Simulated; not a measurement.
# O interstitial in Na₂MoO₄: how the atoms around it move

An O interstitial in Na₂MoO₄, a crystal with space group Fd3̄m: charge state −2, in a supercell of 57 atoms. The atoms were relaxed with PBEsol.

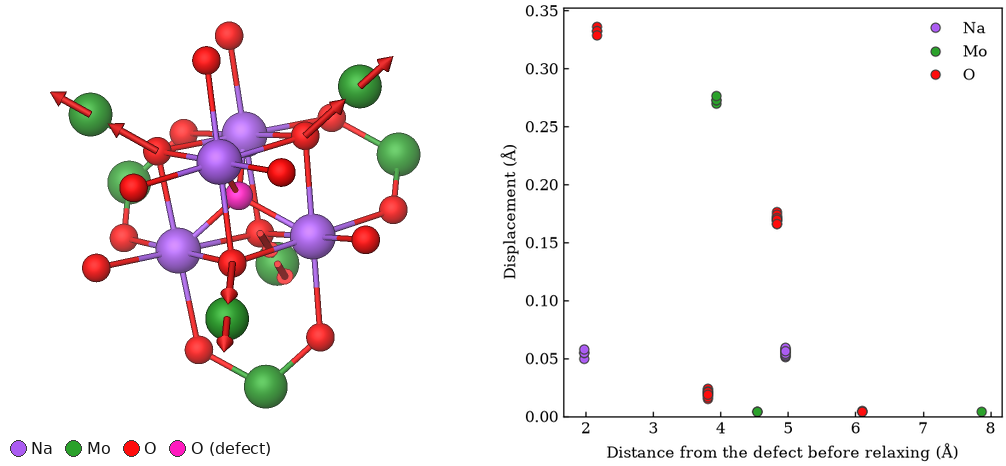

Left: the surroundings of the defect before relaxing, with arrows 4 times as long as the displacements. Right: how far each other atom moves.

The nearest neighbours of the O atom are four Na and four O. Their distance from it grows from 2.06 to 2.26 Å on average. The largest displacement of another atom is 0.34 Å; beyond 4.5 Å, half the shortest distance between a defect and its periodic image, no atom moves by more than 0.18 Å.

Cost of the run (relaxation of atoms, PBEsol, Na16Mo8O33, 57 atoms, charge -2, k-mesh 1×1×1, cutoff 420 eV): 40 s of wall time on 4 threads of Arm Neoverse V1, shared host.
